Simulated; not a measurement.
# C2H6F2GaN: a spread of methods and bases

Aim: run C2H6F2GaN under a spread of inputs, and see what each costs and gives.

Method: the settings change from run to run; program: unnamed code, Gaussian basis.

### 1 The geometry

The structure was relaxed beforehand with PBE0-D4 in a triple-zeta def2 set.

SMILES `C[N](C)[Ga]([F])[F]`, 12 atoms, charge 0, spin multiplicity 1.

Atoms are counted from 1 here; the program's logs count them from 0.

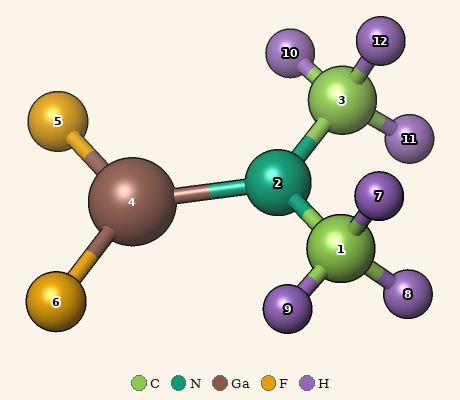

The structure; carbon green, nitrogen teal, gallium brown, fluorine amber, hydrogen purple; atoms are numbered from 1 in the order of the file.

### 2 SPW92/6-31G*

Contents of in.yaml:

```yaml
crystal:
  periodic: [false, false, false]
  atoms:
    - {symbol: C, position_ang: [-0.644881, -0.664240, 1.088444]}
    - {symbol: N, position_ang: [-0.008067, 0.023213, -0.008670]}
    - {symbol: C, position_ang: [1.142602, -0.654907, -0.554469]}
    - {symbol: Ga, position_ang: [-0.599072, 1.588025, -0.642744]}
    - {symbol: F, position_ang: [0.181027, 2.403912, -1.968847]}
    - {symbol: F, position_ang: [-1.990703, 2.392423, 0.027397]}
    - {symbol: H, position_ang: [0.050725, -0.803141, 1.927020]}
    - {symbol: H, position_ang: [-0.998030, -1.658357, 0.782798]}
    - {symbol: H, position_ang: [-1.504442, -0.100524, 1.455007]}
    - {symbol: H, position_ang: [1.576963, -0.084455, -1.377209]}
    - {symbol: H, position_ang: [0.873384, -1.648599, -0.937225]}
    - {symbol: H, position_ang: [1.920475, -0.793350, 0.208498]}
basis:
  gaussian: {orbitals: "6-31G*"}
hamiltonian: {xc: {name: SPW92}}
output: {forces: true}
```

Started as:

```
dft run in.yaml --threads 4 --pin off --events-out ev --progress --plain --max-ram 10444MiB
```

Standard output, cut to the lines that bear on the results:

```text
Functional definition: SPW92
  name "SPW92"
  cite "Dirac, Proc. Camb. Phil. Soc. 26, 376 (1930) doi:10.1017/S0305004100016108"
  cite "Slater, Phys. Rev. 81, 385 (1951) doi:10.1103/PhysRev.81.385"
  cite "Perdew & Wang, Phys. Rev. B 45, 13244 (1992) doi:10.1103/PhysRevB.45.13244"
[...]
1426 factors; their error is unknown
[...]
mean field -61318.72909883 eV, -2253.4217310547 hartree, gradient 4.5e-5 eV, S^2 0.000000; 0 other end points of the search recorded, 0 dependent functions left out
[...]
reference -61318.72914665 eV, -2253.4217328121 hartree; 37, 37 occupied and 85, 85 virtual orbitals, 1426 factors
Total energy: -61318.72914665 eV, -2253.4217328121 hartree
Atom 0 at    -0.644881    -0.664240     1.088444 Å, force     0.245668     0.338773    -0.479330 eV/Å
Atom 1 at    -0.008067     0.023213    -0.008670 Å, force     0.035054    -0.091892     0.037503 eV/Å
Atom 2 at     1.142602    -0.654907    -0.554469 Å, force    -0.500250     0.334850     0.206264 eV/Å
Atom 3 at    -0.599072     1.588025    -0.642744 Å, force    -0.059142     0.156337    -0.063375 eV/Å
Atom 4 at     0.181027     2.403912    -1.968847 Å, force    -0.126125    -0.187850     0.256691 eV/Å
Atom 5 at    -1.990703     2.392423     0.027397 Å, force     0.267415    -0.185711    -0.105098 eV/Å
Atom 6 at     0.050725    -0.803141     1.927020 Å, force     0.299632    -0.050770     0.329612 eV/Å
Atom 7 at    -0.998030    -1.658357     0.782798 Å, force    -0.132808    -0.403786    -0.142174 eV/Å
Atom 8 at    -1.504442    -0.100524     1.455007 Å, force    -0.356697     0.270940     0.123892 eV/Å
Atom 9 at     1.576963    -0.084455    -1.377209 Å, force     0.151934     0.273609    -0.343636 eV/Å
Atom 10 at     0.873384    -1.648599    -0.937225 Å, force    -0.128197    -0.403738    -0.146377 eV/Å
Atom 11 at     1.920475    -0.793350     0.208498 Å, force     0.303517    -0.050761     0.326029 eV/Å
Dipole moment:     0.226139    -0.599682     0.242565 e Å
```

Run time: 0.45 s. Hardware: 4 threads of AMD EPYC 9R45, shared host.

Largest force 0.636 eV/Å, dipole 3.29 D.

### 3 PBEsol/pcseg-2

This run has coordinates scaled by 0.92, D3(BJ) with three-body dispersion, relativity set to none, the search for lower states set to off.

Contents of in.yaml:

```yaml
crystal:
  periodic: [false, false, false]
  atoms:
    - {symbol: C, position_ang: [-0.593291, -0.611101, 1.001369]}
    - {symbol: N, position_ang: [-0.007422, 0.021356, -0.007976]}
    - {symbol: C, position_ang: [1.051194, -0.602515, -0.510112]}
    - {symbol: Ga, position_ang: [-0.551146, 1.460983, -0.591325]}
    - {symbol: F, position_ang: [0.166545, 2.211599, -1.811339]}
    - {symbol: F, position_ang: [-1.831447, 2.201029, 0.025205]}
    - {symbol: H, position_ang: [0.046667, -0.738889, 1.772858]}
    - {symbol: H, position_ang: [-0.918187, -1.525689, 0.720174]}
    - {symbol: H, position_ang: [-1.384086, -0.092482, 1.338607]}
    - {symbol: H, position_ang: [1.450806, -0.077698, -1.267032]}
    - {symbol: H, position_ang: [0.803513, -1.516711, -0.862247]}
    - {symbol: H, position_ang: [1.766837, -0.729882, 0.191818]}
basis:
  gaussian: {orbitals: pcseg-2}
hamiltonian: {xc: {name: PBEsol}, dispersion: d3bjatm, pseudopotentials: {relativity: none}}
scf: {lower_state_search: off}
```

Same command.

Standard output, cut to the lines that bear on the results:

```text
Functional definition: PBEsol
  name "PBEsol"
  cite "Perdew et al., Phys. Rev. Lett. 100, 136406 (2008) doi:10.1103/PhysRevLett.100.136406"
  cite "Perdew, Burke & Ernzerhof, Phys. Rev. Lett. 77, 3865 (1996) doi:10.1103/PhysRevLett.77.3865"
  parent pbesol
[...]
1472 factors; their error is unknown
[...]
mean field -61390.42632307 eV, -2256.0565554474 hartree, gradient 3.8e-6 eV, S^2 0.000000; 0 other end points of the search recorded, 0 dependent functions left out
reference -61390.42638256 eV, -2256.0565576335 hartree; 37, 37 occupied and 240, 240 virtual orbitals, 1472 factors
Total energy: -61390.52156208 eV, -2256.0600554165 hartree
Checks for a lower state left out: stability, starts, cluster_reference, orbital_swaps, neighbouring_geometries, increment
```

Run time: 0.7 s. Hardware: 4 threads of AMD EPYC 9R45, shared host.

### 4 B97M-V/def2-TZVP

This run has multiplicity 3.

Contents of in.yaml:

```yaml
crystal:
  periodic: [false, false, false]
  atoms:
    - {symbol: C, position_ang: [-0.644881, -0.664240, 1.088444]}
    - {symbol: N, position_ang: [-0.008067, 0.023213, -0.008670]}
    - {symbol: C, position_ang: [1.142602, -0.654907, -0.554469]}
    - {symbol: Ga, position_ang: [-0.599072, 1.588025, -0.642744]}
    - {symbol: F, position_ang: [0.181027, 2.403912, -1.968847]}
    - {symbol: F, position_ang: [-1.990703, 2.392423, 0.027397]}
    - {symbol: H, position_ang: [0.050725, -0.803141, 1.927020]}
    - {symbol: H, position_ang: [-0.998030, -1.658357, 0.782798]}
    - {symbol: H, position_ang: [-1.504442, -0.100524, 1.455007]}
    - {symbol: H, position_ang: [1.576963, -0.084455, -1.377209]}
    - {symbol: H, position_ang: [0.873384, -1.648599, -0.937225]}
    - {symbol: H, position_ang: [1.920475, -0.793350, 0.208498]}
basis:
  gaussian: {orbitals: def2-TZVP}
magnetization: {spin_polarized: true, initial_magnetization: 2}
hamiltonian: {xc: {name: B97M-V}}
```

Same command.

Standard output, cut to the lines that bear on the results:

```text
Functional definition: B97M-V
  name "B97M-V"
  cite "Mardirossian & Head-Gordon, J. Chem. Phys. 142, 074111 (2015) doi:10.1063/1.4907719"
  cite "Becke, J. Chem. Phys. 107, 8554 (1997) doi:10.1063/1.475007"
  cite "Vydrov & Van Voorhis, J. Chem. Phys. 133, 244103 (2010) doi:10.1063/1.3521275"
  # Of w^i u^j: cxij and so on, Table III.
[...]
  gx(w, u) = cx00 + cx01*u + cx02*u^2 + (cx10 + cx11*u)*w
  gss(w, u) = css00 + css02*u^2 + css10*w + (css32*w^3 + css42*w^4)*u^2
  gos(w, u) = cos00 + cos01*u + cos03*u^3 + cos10*w + cos32*w^3*u^2
[...]
      + integral(e_c_pw_mod_opposite_spin*gos(b97_w_opposite, b97_u_opposite)) + vv10(b, c)
1459 factors; their error is unknown
[...]
mean field -61463.56358093 eV, -2258.7443000994 hartree, gradient 5.9e-5 eV, S^2 2.005844; 2 other end points of the search recorded, 0 dependent functions left out
reference -61463.56364651 eV, -2258.7443025095 hartree; 38, 36 occupied and 201, 203 virtual orbitals, 1459 factors
Total energy: -61463.56364651 eV, -2258.7443025095 hartree
```

Wall time 7.5 s (4 threads of AMD EPYC 9R45, shared host); peak memory 0.65 GiB.

⟨S²⟩ 2.006.

### 5 SPW92/aug-cc-pVTZ

Set apart from the defaults: high accuracy.

in.yaml, as its differences from that of step 4:

```diff
@@ -16,4 +16,5 @@
 basis:
-  gaussian: {orbitals: def2-TZVP}
-magnetization: {spin_polarized: true, initial_magnetization: 2}
-hamiltonian: {xc: {name: B97M-V}}
+  gaussian: {orbitals: aug-cc-pVTZ}
+hamiltonian: {xc: {name: SPW92}}
+accuracy: high
+output: {forces: true}
```

Same command.

Standard output, cut to the lines that bear on the results:

```text
Functional definition: SPW92
  name "SPW92"
  cite "Dirac, Proc. Camb. Phil. Soc. 26, 376 (1930) doi:10.1017/S0305004100016108"
  cite "Slater, Phys. Rev. 81, 385 (1951) doi:10.1103/PhysRev.81.385"
  cite "Perdew & Wang, Phys. Rev. B 45, 13244 (1992) doi:10.1103/PhysRevB.45.13244"
[...]
6519 factors; integrals over basis functions are off by at most 5.5e-9 eV
[...]
mean field -61331.48070816 eV, -2253.8903440540 hartree, gradient 3.5e-8 eV, S^2 0.000000; 0 other end points of the search recorded, 0 dependent functions left out
[...]
reference -61331.48071701 eV, -2253.8903443792 hartree; 37, 37 occupied and 390, 390 virtual orbitals, 6519 factors
Total energy: -61331.48071701 eV, -2253.8903443792 hartree
Atom 0 at    -0.644881    -0.664240     1.088444 Å, force     0.214550     0.306837    -0.426583 eV/Å
Atom 1 at    -0.008067     0.023213    -0.008670 Å, force    -0.010192     0.026611    -0.011038 eV/Å
Atom 2 at     1.142602    -0.654907    -0.554469 Å, force    -0.444884     0.303365     0.179518 eV/Å
Atom 3 at    -0.599072     1.588025    -0.642744 Å, force     0.050601    -0.133899     0.054348 eV/Å
Atom 4 at     0.181027     2.403912    -1.968847 Å, force    -0.096915    -0.126545     0.183885 eV/Å
Atom 5 at    -1.990703     2.392423     0.027397 Å, force     0.192056    -0.124949    -0.081794 eV/Å
Atom 6 at     0.050725    -0.803141     1.927020 Å, force     0.213500    -0.030993     0.211245 eV/Å
Atom 7 at    -0.998030    -1.658357     0.782798 Å, force    -0.079517    -0.270236    -0.108360 eV/Å
Atom 8 at    -1.504442    -0.100524     1.455007 Å, force    -0.246005     0.174669     0.094477 eV/Å
Atom 9 at     1.576963    -0.084455    -1.377209 Å, force     0.113847     0.176571    -0.236306 eV/Å
Atom 10 at     0.873384    -1.648599    -0.937225 Å, force    -0.099744    -0.270318    -0.089741 eV/Å
Atom 11 at     1.920475    -0.793350     0.208498 Å, force     0.192704    -0.031114     0.230349 eV/Å
Dipole moment:     0.237609    -0.630080     0.254867 e Å
```

Wall time 25 s (4 threads of AMD EPYC 9R45, shared host); peak memory 6.6 GiB.

Largest force 0.568 eV/Å, dipole 3.46 D.

### 6 CCSD/def2-mTZVPP

Set apart from the defaults: multiplicity 3, atoms shaken by 0.03 Å, relativity set to scalar.

Contents of in.yaml:

```yaml
crystal:
  periodic: [false, false, false]
  atoms:
    - {symbol: C, position_ang: [-0.639088, -0.668935, 1.123997]}
    - {symbol: N, position_ang: [-0.064660, -0.022625, 0.018581]}
    - {symbol: C, position_ang: [1.116121, -0.683631, -0.591402]}
    - {symbol: Ga, position_ang: [-0.601403, 1.568958, -0.599961]}
    - {symbol: F, position_ang: [0.211085, 2.430584, -1.979608]}
    - {symbol: F, position_ang: [-1.976092, 2.434469, 0.054676]}
    - {symbol: H, position_ang: [0.029758, -0.797832, 1.852526]}
    - {symbol: H, position_ang: [-1.034287, -1.746306, 0.804254]}
    - {symbol: H, position_ang: [-1.450685, -0.137854, 1.500573]}
    - {symbol: H, position_ang: [1.540355, -0.107111, -1.387610]}
    - {symbol: H, position_ang: [0.837110, -1.659694, -0.899225]}
    - {symbol: H, position_ang: [1.933105, -0.815280, 0.282058]}
basis:
  gaussian: {orbitals: def2-mTZVPP}
magnetization: {spin_polarized: true, initial_magnetization: 2}
hamiltonian: {xc: {name: HF}, pseudopotentials: {relativity: scalar}}
correlation: {method: ccsd}
```

Launched as before.

Standard output, cut to the lines that bear on the results:

```text
Functional definition: HF
  name "HF"
  cite "Fock, Z. Phys. 61, 126 (1930) doi:10.1007/BF01340294"
  parent pbe
[...]
1598 factors; integrals over basis functions are off by at most 1.2e-3 eV
[...]
mean field -61801.11568594 eV, -2271.1491111574 hartree, gradient 9.3e-6 eV, S^2 2.020968; 10 other end points of the search recorded, 0 dependent functions left out
determinant -61801.11568594 eV, -2271.1491111574 hartree, with singles and doubles -61831.68185342 eV, -2272.2723970939 hartree
determinant -61800.36127368 eV, -2271.1213870185 hartree, with singles and doubles -61830.82931234 eV, -2272.2410667870 hartree
determinant -61798.00430135 eV, -2271.0347698829 hartree, with singles and doubles -61828.15501083 eV, -2272.1427880194 hartree
determinant -61797.90881793 eV, -2271.0312609320 hartree, with singles and doubles -61829.24967543 eV, -2272.1830162014 hartree
determinant -61797.73093215 eV, -2271.0247237500 hartree, with singles and doubles -61828.56575852 eV, -2272.1578827185 hartree
14 core orbitals not correlated: weight in the atoms' cores, before any rotation towards them, 1.000 or more for the frozen orbitals, at most 0.000 for the correlated occupied ones
reference -61801.11568594 eV, -2271.1491111574 hartree; 24, 22 occupied and 138, 140 virtual orbitals, 1598 factors
second order -29.68168904 eV of doubles, -0.00000000 eV of singles
cycle   1  -30.57517517 eV  change   -9.0e-3 eV  update   1.4e-2
[...]
cycle  12  -30.60980687 eV  change    6.2e-6 eV  update   2.0e-5
Total energy: -61831.72549281 eV, -2272.2740008119 hartree
Relativity: scalar
```

Run time: 2.8 min. Hardware: 4 threads of AMD EPYC 9R45, shared host; peak memory 6.3 GiB.

⟨S²⟩ 2.021, T1 0.038.

(Continued in part 2 of 2.)
